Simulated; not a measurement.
Run report: C7H14, molecular dynamics (part 1 of 3)

The run: molecular dynamics of C7H14. Method and program: RKS r2SCAN-d3bj/6-31G*.

The geometry comes from this level: PBE0-D4/def2-TZVP. Figures and captions count atoms from 1; the log counts them from 0 in places.

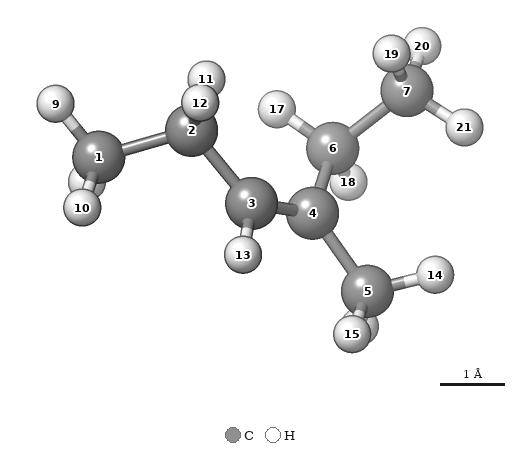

The input geometry (ball-and-stick view, seen at a tilt; atoms are numbered from 1 in the order of the input). Bond lengths as drawn: C–C 1.33 to 1.53 Å and C–H 1.09 to 1.10 Å.

Input
```yaml
crystal:
  periodic: [false, false, false]
  atoms:
    - {symbol: C, position_ang: [0.768144, -1.590793, -2.381187]}
    - {symbol: C, position_ang: [1.084086, -0.512773, -1.349725]}
    - {symbol: C, position_ang: [-0.120797, 0.287142, -0.979226]}
    - {symbol: C, position_ang: [-0.689811, 0.402964, 0.221199]}
    - {symbol: C, position_ang: [-1.904768, 1.256080, 0.417748]}
    - {symbol: C, position_ang: [-0.169779, -0.267040, 1.462621]}
    - {symbol: C, position_ang: [0.704847, 0.655490, 2.306990]}
    - {symbol: H, position_ang: [0.053776, -2.314174, -1.980950]}
    - {symbol: H, position_ang: [1.669305, -2.131305, -2.680795]}
    - {symbol: H, position_ang: [0.325332, -1.154506, -3.280638]}
    - {symbol: H, position_ang: [1.538538, -0.967626, -0.466465]}
    - {symbol: H, position_ang: [1.842740, 0.162263, -1.765256]}
    - {symbol: H, position_ang: [-0.583896, 0.825248, -1.806440]}
    - {symbol: H, position_ang: [-1.733642, 2.023254, 1.180446]}
    - {symbol: H, position_ang: [-2.199358, 1.757882, -0.505139]}
    - {symbol: H, position_ang: [-2.750720, 0.653700, 0.766814]}
    - {symbol: H, position_ang: [0.395394, -1.165989, 1.207462]}
    - {symbol: H, position_ang: [-1.022348, -0.601845, 2.064273]}
    - {symbol: H, position_ang: [1.594537, 0.958991, 1.750731]}
    - {symbol: H, position_ang: [1.029808, 0.159558, 3.224859]}
    - {symbol: H, position_ang: [0.168610, 1.563470, 2.592686]}
basis:
  gaussian: {orbitals: "6-31G*"}
hamiltonian: {xc: {name: r2SCAN}, dispersion: d3bj}
md: {timestep: 1 fs, n_steps: 20, ensemble: nvt_langevin, temperature: 300, initial_velocities: maxwell_boltzmann, friction: 0.01, seed: 815}
```

Run as:
```bash
dft run in.yaml --threads 2 --pin off --events-out ev --progress --plain --max-ram 32768MiB --backend cpu
```

What the program printed
```
Warning: the engine holds no damping parameters fitted to this dispersion correction and functional, so the run takes those fitted to r2scan beside the three-body term, which d3bj leaves out (hamiltonian.dispersion, under Limitations)
Functional definition: r2SCAN
  name "r2SCAN"
  cite "Furness, Kaplan, Ning, Perdew & Sun, J. Phys. Chem. Lett. 11, 8208 (2020) doi:10.1021/acs.jpclett.0c02405"
  cite "Furness, Kaplan, Ning, Perdew & Sun, J. Phys. Chem. Lett. 11, 9248 (2020) doi:10.1021/acs.jpclett.0c03077"
  parent r2scan
  parameter k0 = 0.174
  parameter k1 = 0.065
  parameter a1 = 4.9479
  exchange = r2scan_x(k0 = k0, k1 = k1, a1 = a1)
  correlation = r2scan_c
1785 factors; their error is unknown
mean field evaluation 1: about -7469.4129 eV, gradient 7.2e1 eV
mean field evaluation 2: about -7463.0590 eV, gradient 8.7e1 eV
mean field evaluation 4: about -7482.4463 eV, gradient 2.9e0 eV
mean field evaluation 8: about -7482.3324 eV, gradient 5.8e-1 eV
mean field evaluation 16: about -7482.3331 eV, gradient 5.5e-5 eV
mean field -7482.33306713 eV, -274.9706685094 hartree, gradient 5.6e-5 eV, S^2 0.000000; 0 other end points of the search recorded, 0 dependent functions left out
the calculation of the forces begins
reference -7482.33307637 eV, -274.9706688492 hartree; 28, 28 occupied and 105, 105 virtual orbitals, 1785 factors
md step     0: t =     0.00 fs  T =   285.7 K  F+E_penalty+E_count = -7482.47882107 eV  E_kin = 0.775560 eV  (27 SCF iters)
these checks for a lower state are left out or cut short: starts, cluster_reference, orbital_swaps, neighbouring_geometries, increment
1785 factors; their error is unknown
mean field -7482.27485722 eV, -274.9685293348 hartree, gradient 1.3e-5 eV, S^2 0.000000; 0 other end points of the search recorded, 0 dependent functions left out
[... from here on the field's lines of each further geometry are left out, up to the last ...]
md step     1: t =     1.00 fs  T =   266.2 K  F+E_penalty+E_count = -7482.42068069 eV  E_kin = 0.722680 eV  (30 SCF iters)
md step     2: t =     2.00 fs  T =   204.0 K  F+E_penalty+E_count = -7482.29261279 eV  E_kin = 0.553739 eV  (30 SCF iters)
md step     3: t =     3.00 fs  T =   164.0 K  F+E_penalty+E_count = -7482.17209565 eV  E_kin = 0.445225 eV  (30 SCF iters)
md step     4: t =     4.00 fs  T =   135.3 K  F+E_penalty+E_count = -7482.10312255 eV  E_kin = 0.367319 eV  (31 SCF iters)
md step     5: t =     5.00 fs  T =   142.1 K  F+E_penalty+E_count = -7482.07523087 eV  E_kin = 0.385695 eV  (31 SCF iters)
md step     6: t =     6.00 fs  T =   157.0 K  F+E_penalty+E_count = -7482.04070419 eV  E_kin = 0.426303 eV  (31 SCF iters)
md step     7: t =     7.00 fs  T =   147.2 K  F+E_penalty+E_count = -7481.97734278 eV  E_kin = 0.399644 eV  (31 SCF iters)
md step     8: t =     8.00 fs  T =   140.4 K  F+E_penalty+E_count = -7481.94664796 eV  E_kin = 0.381089 eV  (30 SCF iters)
md step     9: t =     9.00 fs  T =   163.6 K  F+E_penalty+E_count = -7482.01501002 eV  E_kin = 0.443983 eV  (31 SCF iters)
md step    10: t =    10.00 fs  T =   221.4 K  F+E_penalty+E_count = -7482.14367907 eV  E_kin = 0.600857 eV  (30 SCF iters)
md step    11: t =    11.00 fs  T =   258.4 K  F+E_penalty+E_count = -7482.22658625 eV  E_kin = 0.701404 eV  (31 SCF iters)
md step    12: t =    12.00 fs  T =   243.6 K  F+E_penalty+E_count = -7482.20150907 eV  E_kin = 0.661119 eV  (30 SCF iters)
md step    13: t =    13.00 fs  T =   217.5 K  F+E_penalty+E_count = -7482.12304957 eV  E_kin = 0.590402 eV  (31 SCF iters)
md step    14: t =    14.00 fs  T =   208.0 K  F+E_penalty+E_count = -7482.08990009 eV  E_kin = 0.564637 eV  (31 SCF iters)
md step    15: t =    15.00 fs  T =   207.1 K  F+E_penalty+E_count = -7482.11101786 eV  E_kin = 0.562235 eV  (30 SCF iters)
md step    16: t =    16.00 fs  T =   201.0 K  F+E_penalty+E_count = -7482.12953705 eV  E_kin = 0.545579 eV  (31 SCF iters)
md step    17: t =    17.00 fs  T =   191.1 K  F+E_penalty+E_count = -7482.10205395 eV  E_kin = 0.518604 eV  (48 SCF iters)
md step    18: t =    18.00 fs  T =   171.5 K  F+E_penalty+E_count = -7482.03367861 eV  E_kin = 0.465528 eV  (31 SCF iters)
md step    19: t =    19.00 fs  T =   147.1 K  F+E_penalty+E_count = -7481.99071057 eV  E_kin = 0.399343 eV  (30 SCF iters)
the calculation of the forces begins
reference -7481.89305516 eV, -274.9544983679 hartree; 28, 28 occupied and 105, 105 virtual orbitals, 1785 factors
1785 factors; their error is unknown
mean field evaluation 192: about -7463.2201 eV, gradient 8.5e1 eV
mean field -7481.89304589 eV, -274.9544980273 hartree, gradient 1.4e-5 eV, S^2 0.000000; 1 other end points of the search recorded, 0 dependent functions left out
the calculation of the forces begins
reference -7481.89305516 eV, -274.9544983679 hartree; 28, 28 occupied and 105, 105 virtual orbitals, 1785 factors
md step    20: t =    20.00 fs  T =   166.7 K  F+E_penalty+E_count = -7482.03925458 eV  E_kin = 0.452460 eV  (49 SCF iters)
```

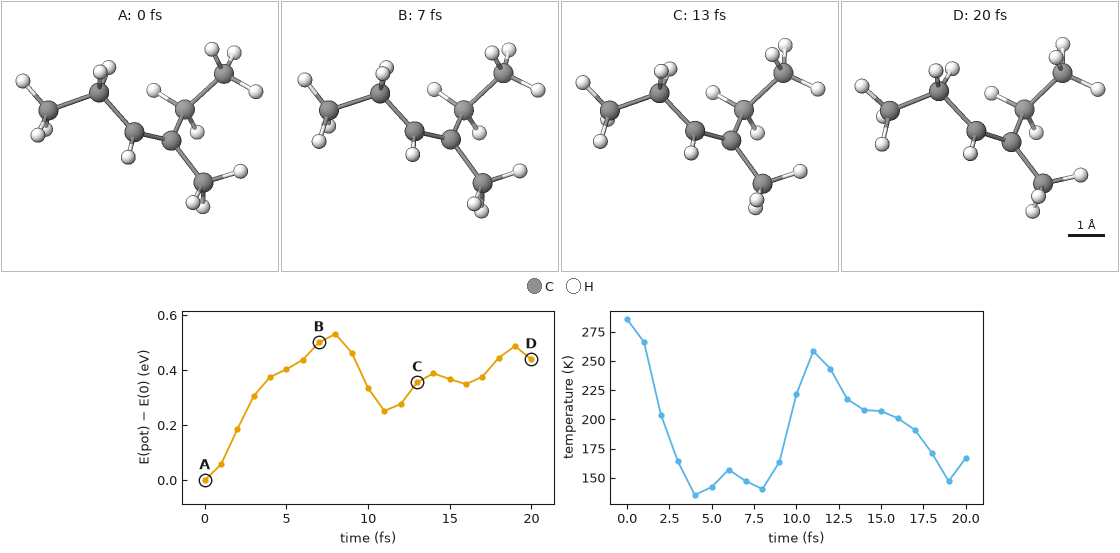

Frames of the molecular dynamics (ball-and-stick, seen at a tilt) above the curves, on which the letters mark them. The trajectory kept here has 21 frames over 20 fs. The temperature starts at 286 K, ranges from 135 to 286 K and averages 203 K over the second half. The potential energy ends 0.440 eV above its first value. After an unweighted best fit of the last frame on the first, the root-mean-square displacement is 0.24 Å, and H10 has moved furthest (0.43 Å).

```
Total energy: -7482.03926385 eV, -274.9598714383 hartree
Atom 0 at     0.721979    -1.596559    -2.331318 Å, force    -0.036254    -0.149086    -0.753448 eV/Å
Atom 1 at     1.116708    -0.481502    -1.374821 Å, force    -2.265521    -0.190649     1.276491 eV/Å
Atom 2 at    -0.084756     0.397412    -0.985466 Å, force     0.880079    -1.187610     0.444114 eV/Å
Atom 3 at    -0.721427     0.424820     0.197758 Å, force     1.513969    -0.828175     1.117784 eV/Å
Atom 4 at    -1.935342     1.226214     0.437416 Å, force    -1.078155    -0.561456    -0.362688 eV/Å
Atom 5 at    -0.156450    -0.301415     1.457978 Å, force    -1.167567    -0.341480    -1.006760 eV/Å
Atom 6 at     0.756427     0.624816     2.264955 Å, force    -0.635984    -0.180988    -0.022920 eV/Å
Atom 7 at     0.369891    -2.498319    -1.846064 Å, force    -0.479590    -0.165493     0.406740 eV/Å
Atom 8 at     1.573649    -1.928147    -2.923055 Å, force     0.393223     0.004112    -0.155750 eV/Å
Atom 9 at    -0.033949    -1.269724    -3.066522 Å, force     0.037457    -0.024654     0.257087 eV/Å
Atom 10 at     1.494551    -0.877319    -0.439537 Å, force     0.561857    -0.321117     0.109261 eV/Å
Atom 11 at     1.871926     0.080156    -1.835858 Å, force     1.289338     1.260250    -0.637213 eV/Å
Atom 12 at    -0.492537     0.952749    -1.788546 Å, force    -0.591161     0.770650    -0.999255 eV/Å
Atom 13 at    -1.882184     1.853266     1.325015 Å, force    -0.021785    -0.146314     0.544200 eV/Å
Atom 14 at    -2.043887     1.929725    -0.384800 Å, force    -0.613459     0.002310    -0.382101 eV/Å
Atom 15 at    -2.815436     0.494383     0.518788 Å, force     0.741667     1.256034    -0.041868 eV/Å
Atom 16 at     0.336093    -1.235670     1.140947 Å, force     0.284988     0.315192     0.104870 eV/Å
Atom 17 at    -1.018672    -0.684696     2.070938 Å, force     0.542656     0.541365    -0.222013 eV/Å
Atom 18 at     1.414992     1.207930     1.633237 Å, force     0.170234     0.197353    -0.383519 eV/Å
Atom 19 at     1.375319     0.042685     2.919204 Å, force     0.466749    -0.401122     0.689881 eV/Å
Atom 20 at     0.164156     1.309580     2.877862 Å, force     0.007259     0.150878     0.017106 eV/Å
Dipole moment:     0.012315    -0.004814     0.053692 e Å
```

Trajectory as extended XYZ (Å, eV, eV/Å), 21 frames, from step=0 to step=20
```
21
Properties=species:S:1:pos:R:3:forces:R:3 step=0 time_fs=0.0 energy=-7482.47882 temperature=285.7
C     0.7681   -1.5908   -2.3812   -0.0186  -0.0892  -0.0812
C     1.0841   -0.5128   -1.3497    0.0838   0.0487   0.0406
C    -0.1208    0.2871   -0.9792    0.1402   0.0080  -0.3962
C    -0.6898    0.4030    0.2212   -0.1614   0.0138   0.3196
C    -1.9048    1.2561    0.4177   -0.0448   0.0372   0.0095
C    -0.1698   -0.2670    1.4626   -0.0555  -0.0981   0.0130
C     0.7048    0.6555    2.3070    0.0683   0.0567   0.0735
H     0.0538   -2.3142   -1.9809   -0.0991  -0.0914   0.0593
H     1.6693   -2.1313   -2.6808    0.1273  -0.0757  -0.0439
H     0.3253   -1.1545   -3.2806   -0.0627   0.0607  -0.1230
H     1.5385   -0.9676   -0.4665    0.0802  -0.0722   0.1224
H     1.8427    0.1623   -1.7653    0.1267   0.0901  -0.0743
H    -0.5839    0.8252   -1.8064   -0.0492   0.0710  -0.1506
H    -1.7336    2.0233    1.1804    0.0001   0.1177   0.1165
H    -2.1994    1.7579   -0.5051   -0.0590   0.0833  -0.1230
H    -2.7507    0.6537    0.7668   -0.1380  -0.0686   0.0581
H     0.3954   -1.1660    1.2075    0.0891  -0.1411  -0.0161
H    -1.0223   -0.6018    2.0643   -0.1229  -0.0548   0.1160
H     1.5945    0.9590    1.7507    0.1250   0.0440  -0.0874
H     1.0298    0.1596    3.2249    0.0464  -0.0699   0.1301
H     0.1686    1.5635    2.5927   -0.0758   0.1299   0.0372
21
Properties=species:S:1:pos:R:3:forces:R:3 step=1 time_fs=1.0 energy=-7482.42068 temperature=266.2
C     0.7679   -1.5894   -2.3793    0.0644  -0.4190   0.3080
C     1.0753   -0.5105   -1.3463    0.9185   0.3534  -0.3113
C    -0.1179    0.2870   -0.9737   -0.0330   0.3478  -1.1181
C    -0.6807    0.4004    0.2194   -0.8365   0.2581   0.6525
C    -1.9072    1.2543    0.4134    0.4333   0.4629   0.0800
C    -0.1721   -0.2678    1.4535    0.1772   0.1443   0.4237
C     0.7070    0.6517    2.3070    0.4279  -0.0806   0.1277
H     0.0487   -2.3099   -1.9641    0.1541  -0.0700   0.0127
H     1.6867   -2.1197   -2.6779   -0.2266   0.0343  -0.0209
H     0.2920   -1.1711   -3.2558   -0.0870   0.2555  -0.5256
H     1.5417   -0.9823   -0.4739    0.0102   0.0670   0.0857
H     1.8490    0.1868   -1.7677   -0.3729  -0.4223   0.2068
H    -0.5857    0.8533   -1.7990    0.1883  -0.2322   0.1473
H    -1.7452    1.9985    1.2162   -0.0097   0.0306  -0.2973
H    -2.2124    1.7564   -0.5120    0.1237   0.1414   0.0793
H    -2.7543    0.6750    0.7481   -0.4976  -0.5582   0.2093
H     0.4004   -1.1579    1.2142    0.1432  -0.3671  -0.1098
H    -1.0159   -0.5868    2.0659   -0.2866  -0.1796   0.1425
H     1.5840    0.9848    1.7332    0.0145  -0.1332   0.0794
H     1.0515    0.1368    3.2257   -0.0834   0.1854  -0.3091
H     0.1804    1.5572    2.6037   -0.2221   0.1813   0.1372
21
Properties=species:S:1:pos:R:3:forces:R:3 step=2 time_fs=2.0 energy=-7482.29261 temperature=204.0
C     0.7675   -1.5889   -2.3780    0.0835  -0.6302   0.6319
C     1.0676   -0.5076   -1.3422    1.5470   0.4337  -0.5735
C    -0.1148    0.2873   -0.9693   -0.1794   0.6420  -1.6634
C    -0.6724    0.3979    0.2175   -1.4262   0.4609   0.9334
C    -1.9089    1.2526    0.4092    0.7026   0.6911   0.2512
C    -0.1740   -0.2691    1.4453    0.3639   0.2252   0.8093
C     0.7095    0.6485    2.3069    0.7049  -0.1992   0.1055
H     0.0462   -2.3087   -1.9463    0.3921  -0.0300  -0.0500
H     1.7025   -2.1078   -2.6752   -0.5223   0.1115  -0.0201
H     0.2584   -1.1863   -3.2351   -0.0709   0.3733  -0.7829
H     1.5468   -0.9950   -0.4796   -0.0833   0.2106   0.0272
H     1.8497    0.2073   -1.7670   -0.6489  -0.7462   0.3597
H    -0.5849    0.8802   -1.7901    0.3652  -0.4819   0.3386
H    -1.7539    1.9733    1.2490   -0.0261  -0.0209  -0.6655
H    -2.2254    1.7556   -0.5172    0.2871   0.1964   0.2416
H    -2.7608    0.6886    0.7330   -0.6634  -0.8645   0.2734
H     0.4058   -1.1560    1.2212    0.1177  -0.4411  -0.1639
H    -1.0139   -0.5739    2.0671   -0.3514  -0.2603   0.1254
H     1.5734    1.0069    1.7151   -0.0765  -0.2838   0.2404
H     1.0719    0.1152    3.2233   -0.1839   0.3981  -0.6334
H     0.1900    1.5505    2.6161   -0.3318   0.2151   0.2150
```

Run time: the run behind this (21 atoms in its input) took 99 s (wall time) on 2 threads of AMD EPYC 7R13. The host was shared with other jobs. The program was a development build.
